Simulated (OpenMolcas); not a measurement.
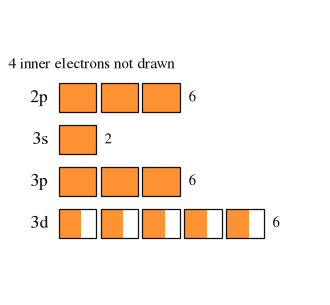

Fig. 1: The outer shells of the leading configuration of the lowest level: a box for each of the 2l + 1 orbitals, shaded by the share of the shell that is filled, with the electron count at the right.

# Co³⁺: multiconfigurational calculation (part 1 of 2)

- system: Co³⁺, among 6 point charges of −2.2 e at 1.76 Å, octahedron (Oh), whose field is part of the energies.
- method: state-averaged CASSCF, active space 6 electrons in the shell 3d, basis ANO-RCC-VDZP, DKH2 scalar Hamiltonian, spin-orbit coupling by RASSI with atomic mean-field integrals (OpenMolcas)

**Input**
```
&GATEWAY
Coord
1

Co 0.0 0.0 0.0
Basis=ANO-RCC-VDZP
Group=XYZ
NoMove
AngMom=0.0 0.0 0.0
AMFI
XField
3 Angstrom 0
1.760000 0.000000 0.000000 -2.200000
0.000000 1.760000 0.000000 -2.200000
0.000000 0.000000 1.760000 -2.200000
&SEWARD
&RASSCF
FileOrb=start.orb
Symmetry=1
Spin=5
nActEl=6 0 0
Inactive=3 6
Ras2=5 0
CIRoot=5 5 1
SDav=5
CIMx=300
Iter=120 100
PrWF=0.3
OrbListing=Nothing
MaxOrb=0
>>> COPY $Project.JobIph JOB001
&RASSCF
FileOrb=start.orb
Symmetry=1
Spin=3
nActEl=6 0 0
Inactive=3 6
Ras2=5 0
CIRoot=45 45 1
SDav=45
CIMx=300
Iter=120 100
PrWF=0.3
OrbListing=Nothing
MaxOrb=0
>>> COPY $Project.JobIph JOB002
&RASSCF
FileOrb=start.orb
Symmetry=1
Spin=1
nActEl=6 0 0
Inactive=3 6
Ras2=5 0
CIRoot=50 50 1
SDav=50
CIMx=300
Iter=120 100
PrWF=0.3
OrbListing=Nothing
MaxOrb=0
>>> COPY $Project.JobIph JOB003
&RASSI
NrOfJobIphs=3 5 45 50
1 2 3 4 5
1 2 3 4 5 6 7 8 9 10 11 12 13 14 15 16 17 18 19 20 21 22 23 24 25 26 27
28 29 30 31 32 33 34 35 36 37 38 39 40 41 42 43 44 45
1 2 3 4 5 6 7 8 9 10 11 12 13 14 15 16 17 18 19 20 21 22 23 24 25 26 27
28 29 30 31 32 33 34 35 36 37 38 39 40 41 42 43 44 45 46 47 48 49 50
IphNames
JOB001
JOB002
JOB003
EJob
SpinOrbit
DIPRint=1.0
SOCoupling=1000.0
Subsets=2
Property=9
'ANGMOM' 1 'ANGMOM' 2 'ANGMOM' 3 'MLTPL  1' 1 'MLTPL  1' 2 'MLTPL  1' 3
'AMFI' 1 'AMFI' 2 'AMFI' 3
SOProperty=3
'ANGMOM' 1 'ANGMOM' 2 'ANGMOM' 3
```

The file start.orb holds starting orbitals from an earlier step. A driver script formed the levels outside the program, from RASSI's spin-orbit matrix and the active-space energies, averaged over the components of each term or state.

Hardware: 1 CPU thread, shared host.

Run as:
```bash
OMP_NUM_THREADS=1 MOLCAS_MEM=1689 MOLCAS_PROJECT=a pymolcas a.inp > a.log  # once for each step of the input, in one work folder
```

**The program's output (extracts)**
```
--- SEWARD ---
Basis set label: CO.ANO-RCC...5S4P2D1F.

      Electronic valence basis set:
      ------------------
      Associated Effective Charge  27.000000 au
      Associated Actual Charge     27.000000 au
      Nuclear Model: Point charge

      Shell  nPrim  nBasis  Cartesian Spherical Contaminant
         s      21       5        X
         p      15       4        X
         d      10       2                 X
         f       6       1                 X
                  Relativistic Douglas-Kroll-Hess integrals:
                    - DKH order of Hamiltonian: 2
                    - DKH order of Properties : 0
                  Atomic mean-field integrals
--- RASSCF ---
Wave function specifications:
      -----------------------------

      Number of closed shell electrons          18
      Number of electrons in active shells       6
      Max number of holes in RAS1 space          0
      Max nr of electrons in RAS3 space          0
      Number of inactive orbitals                9
      Number of active orbitals                  5
      Number of secondary orbitals              20
      Spin quantum number                      2.0
      State symmetry                             1
Orbital specifications:
      -----------------------

      Symmetry species                           1   2
                                                ag  au
      Frozen orbitals                            0   0
      Inactive orbitals                          3   6
      Active orbitals                            5   0
      RAS1 orbitals                              0   0
      RAS2 orbitals                              5   0
      RAS3 orbitals                              0   0
      Secondary orbitals                         7  13
      Deleted orbitals                           0   0
      Number of basis functions                 15  19
      Number of CSFs                             5
      Number of root(s) required                 5
      Iter CI   SX   CI       RASSCF       Energy    max ROT     max BLB   max BLB  Level Ln srch  Step   QN
          iter iter root      energy       change     param      element    value   shift minimum  type update
 Nr of preliminary CI iterations:   1
      Total energies have been shifted. Add                -1000.00 au
        1   1    6    0  -401.44367097    0.00E+00  -1.41E-01*   6  13 1  5.14E-01*  0.81   0.00    SX    NO
        2   1    6    0  -401.74507154   -3.01E-01* -1.70E-02    4  10 2  2.29E-01*  1.16   0.00    SX    NO
        3   1    5    0  -401.76024173   -1.52E-02*  1.03E-02    8  15 1  3.54E-02*  1.10   0.00    SX    NO
        4   1    5    0  -401.76140299   -1.16E-03* -2.58E-03    6  12 2  1.53E-02*  1.12   0.00    SX    NO
        5   1    4    0  -401.76155118   -1.48E-04* -1.39E-03    6  13 1  4.84E-03*  1.12   1.54    LS   YES
        6   1    4    0  -401.76157207   -2.09E-05* -9.63E-04    6  12 2 -3.32E-03*  1.11   1.00    QN   YES
        7   1    4    0  -401.76157959   -7.52E-06*  1.55E-04    5  12 1 -5.15E-04*  1.12   1.00    QN   YES
        8   1    4    0  -401.76157999   -4.00E-07* -1.09E-04    4  11 1 -2.16E-04*  1.12   1.70    LS   YES
        9   1    4    0  -401.76158007   -8.21E-08* -8.12E-06    5   8 2  7.33E-05   1.12   1.00    QN   YES
       10   1    3    0  -401.76158007   -2.87E-09   4.05E-06    6   9 2  2.42E-05   1.12   1.49    QN   YES
      Convergence after 10 iterations
       11   1    3    0  -401.76158007   -3.59E-10   4.05E-06    3  10 1  5.87E-07   1.12   1.49    QN   YES
      Natural orbitals and occupation numbers for root  1
      sym 1:   1.000000   1.000000   1.000000   2.000000   1.000000
      Natural orbitals and occupation numbers for root  2
      sym 1:   1.000000   2.000000   1.000000   1.000000   1.000000
      Natural orbitals and occupation numbers for root  3
      sym 1:   2.000000   1.000000   1.000000   1.000000   1.000000
::    RASSCF root number  1 Total energy:  -1401.77526376
::    RASSCF root number  2 Total energy:  -1401.77526376
::    RASSCF root number  3 Total energy:  -1401.77526376
::    RASSCF root number  4 Total energy:  -1401.74105454
::    RASSCF root number  5 Total energy:  -1401.74105454
--- RASSCF ---
Wave function specifications:
      -----------------------------

      Number of closed shell electrons          18
      Number of electrons in active shells       6
      Max number of holes in RAS1 space          0
      Max nr of electrons in RAS3 space          0
      Number of inactive orbitals                9
      Number of active orbitals                  5
      Number of secondary orbitals              20
      Spin quantum number                      1.0
      State symmetry                             1
Orbital specifications:
      -----------------------

      Symmetry species                           1   2
                                                ag  au
      Frozen orbitals                            0   0
      Inactive orbitals                          3   6
      Active orbitals                            5   0
      RAS1 orbitals                              0   0
      RAS2 orbitals                              5   0
      RAS3 orbitals                              0   0
      Secondary orbitals                         7  13
      Deleted orbitals                           0   0
      Number of basis functions                 15  19
      Number of CSFs                            45
      Number of root(s) required                45
      Iter CI   SX   CI       RASSCF       Energy    max ROT     max BLB   max BLB  Level Ln srch  Step   QN
          iter iter root      energy       change     param      element    value   shift minimum  type update
 Nr of preliminary CI iterations:   1
      Total energies have been shifted. Add                -1000.00 au
        1   1    3    0  -401.58304483    0.00E+00   6.57E-03    8  15 1 -2.20E-02*  1.11   0.00    SX    NO
        2   1    5    0  -401.58380094   -7.56E-04*  9.89E-04    5  10 2 -1.34E-02*  1.10   0.00    SX    NO
        3   1    4    0  -401.58387141   -7.05E-05*  5.49E-04    5  10 2 -2.41E-03*  1.10   0.00    SX    NO
        4   1    4    0  -401.58388009   -8.68E-06* -1.48E-04    5  10 2 -1.30E-03*  1.10   0.00    SX    NO
        5   1    4    0  -401.58388126   -1.17E-06*  8.52E-05    5  10 2 -3.91E-04*  1.10   1.58    LS   YES
        6   1    4    0  -401.58388144   -1.81E-07* -2.71E-05    5  10 2  1.35E-04*  1.10   1.00    QN   YES
        7   1    3    0  -401.58388145   -1.01E-08*  6.91E-06    8  15 1  2.67E-05   1.10   0.91    QN   YES
        8   1    3    0  -401.58388145   -5.97E-10   4.37E-06    8  15 1  9.41E-06   1.10   1.47    QN   YES
      Convergence after  8 iterations
        9   1    3    0  -401.58388145   -1.11E-10   4.37E-06    4   9 2 -1.24E-06   1.10   1.47    QN   YES
      Natural orbitals and occupation numbers for root  1
      sym 1:   1.766523   1.186470   0.902918   1.889518   0.254571
      Natural orbitals and occupation numbers for root  2
      sym 1:   1.891398   1.680836   0.354950   1.271859   0.800957
      Natural orbitals and occupation numbers for root  3
      sym 1:   1.351258   1.892565   0.438724   1.602262   0.715191
::    RASSCF root number  1 Total energy:  -1401.67479979
::    RASSCF root number  2 Total energy:  -1401.67479979
::    RASSCF root number  3 Total energy:  -1401.67479979
::    RASSCF root number  4 Total energy:  -1401.66233719
::    RASSCF root number  5 Total energy:  -1401.66233719
::    RASSCF root number  6 Total energy:  -1401.66233719
::    RASSCF root number  7 Total energy:  -1401.65229199
::    RASSCF root number  8 Total energy:  -1401.65229199
::    RASSCF root number  9 Total energy:  -1401.65229199
::    RASSCF root number 10 Total energy:  -1401.64072794
::    RASSCF root number 11 Total energy:  -1401.64072794
::    RASSCF root number 12 Total energy:  -1401.63597502
::    RASSCF root number 13 Total energy:  -1401.63597502
::    RASSCF root number 14 Total energy:  -1401.63597502
::    RASSCF root number 15 Total energy:  -1401.63505710
::    RASSCF root number 16 Total energy:  -1401.63505710
::    RASSCF root number 17 Total energy:  -1401.63505710
::    RASSCF root number 18 Total energy:  -1401.61928197
::    RASSCF root number 19 Total energy:  -1401.61831343
::    RASSCF root number 20 Total energy:  -1401.61831343
::    RASSCF root number 21 Total energy:  -1401.61831343
::    RASSCF root number 22 Total energy:  -1401.61646354
::    RASSCF root number 23 Total energy:  -1401.61646354
::    RASSCF root number 24 Total energy:  -1401.61646354
::    RASSCF root number 25 Total energy:  -1401.60949318
::    RASSCF root number 26 Total energy:  -1401.60949318
::    RASSCF root number 27 Total energy:  -1401.59799569
::    RASSCF root number 28 Total energy:  -1401.58802897
::    RASSCF root number 29 Total energy:  -1401.58802897
::    RASSCF root number 30 Total energy:  -1401.58802897
--- RASSCF ---
Wave function specifications:
      -----------------------------

      Number of closed shell electrons          18
      Number of electrons in active shells       6
      Max number of holes in RAS1 space          0
      Max nr of electrons in RAS3 space          0
      Number of inactive orbitals                9
      Number of active orbitals                  5
      Number of secondary orbitals              20
      Spin quantum number                      0.0
      State symmetry                             1
Orbital specifications:
      -----------------------

      Symmetry species                           1   2
                                                ag  au
      Frozen orbitals                            0   0
      Inactive orbitals                          3   6
      Active orbitals                            5   0
      RAS1 orbitals                              0   0
      RAS2 orbitals                              5   0
      RAS3 orbitals                              0   0
      Secondary orbitals                         7  13
      Deleted orbitals                           0   0
      Number of basis functions                 15  19
      Number of CSFs                            50
      Number of root(s) required                50
      Iter CI   SX   CI       RASSCF       Energy    max ROT     max BLB   max BLB  Level Ln srch  Step   QN
          iter iter root      energy       change     param      element    value   shift minimum  type update
 Nr of preliminary CI iterations:   1
      Total energies have been shifted. Add                -1000.00 au
        1   1    3    0  -401.49544959    0.00E+00  -3.12E-03    6  13 1 -1.07E-02*  1.09   0.00    SX    NO
        2   1    5    0  -401.49563784   -1.88E-04* -5.00E-04    6  12 2 -6.75E-03*  1.09   0.00    SX    NO
        3   1    4    0  -401.49565523   -1.74E-05* -2.51E-04    6  12 2 -1.14E-03*  1.09   0.00    SX    NO
        4   1    4    0  -401.49565732   -2.09E-06*  6.26E-05    6  12 2 -6.45E-04*  1.09   0.00    SX    NO
        5   1    4    0  -401.49565759   -2.76E-07* -3.52E-05    6  12 2 -1.87E-04*  1.09   1.56    LS   YES
        6   1    4    0  -401.49565764   -4.10E-08*  1.34E-05    6  12 2  7.10E-05   1.09   1.00    QN   YES
        7   1    5    0  -401.49565764   -2.89E-09  -3.11E-06    6  13 1  1.18E-05   1.09   0.89    QN   YES
      Convergence after  7 iterations
        8   1    5    0  -401.49565764   -1.51E-10  -3.11E-06    6  13 1  3.57E-06   1.09   0.89    QN   YES
      Natural orbitals and occupation numbers for root  1
      sym 1:   1.927390   1.927390   0.108915   1.927390   0.108915
      Natural orbitals and occupation numbers for root  2
      sym 1:   1.951406   1.733435   0.298868   1.219098   0.797193
      Natural orbitals and occupation numbers for root  3
      sym 1:   1.951405   1.219106   0.797186   1.733428   0.298875
::    RASSCF root number  1 Total energy:  -1401.64092458
::    RASSCF root number  2 Total energy:  -1401.62129096
::    RASSCF root number  3 Total energy:  -1401.62129096
::    RASSCF root number  4 Total energy:  -1401.62129096
::    RASSCF root number  5 Total energy:  -1401.60217719
::    RASSCF root number  6 Total energy:  -1401.60217719
::    RASSCF root number  7 Total energy:  -1401.60217719
::    RASSCF root number  8 Total energy:  -1401.59124210
::    RASSCF root number  9 Total energy:  -1401.59124209
::    RASSCF root number 10 Total energy:  -1401.58683193
::    RASSCF root number 11 Total energy:  -1401.57911020
::    RASSCF root number 12 Total energy:  -1401.57911019
::    RASSCF root number 13 Total energy:  -1401.57911019
::    RASSCF root number 14 Total energy:  -1401.57807775
::    RASSCF root number 15 Total energy:  -1401.57743344
::    RASSCF root number 16 Total energy:  -1401.57743344
::    RASSCF root number 17 Total energy:  -1401.57743343
::    RASSCF root number 18 Total energy:  -1401.56248210
::    RASSCF root number 19 Total energy:  -1401.56248210
::    RASSCF root number 20 Total energy:  -1401.55563572
::    RASSCF root number 21 Total energy:  -1401.55563572
::    RASSCF root number 22 Total energy:  -1401.55563572
::    RASSCF root number 23 Total energy:  -1401.54339600
::    RASSCF root number 24 Total energy:  -1401.54339600
::    RASSCF root number 25 Total energy:  -1401.54339600
::    RASSCF root number 26 Total energy:  -1401.53542328
::    RASSCF root number 27 Total energy:  -1401.51541757
::    RASSCF root number 28 Total energy:  -1401.51541757
::    RASSCF root number 29 Total energy:  -1401.50142450
::    RASSCF root number 30 Total energy:  -1401.49308783
```

(Continued in part 2.) Outcome of the run: converged.

Run time: the OpenMolcas run behind this took 35 s of wall time on one thread (processor not recorded).
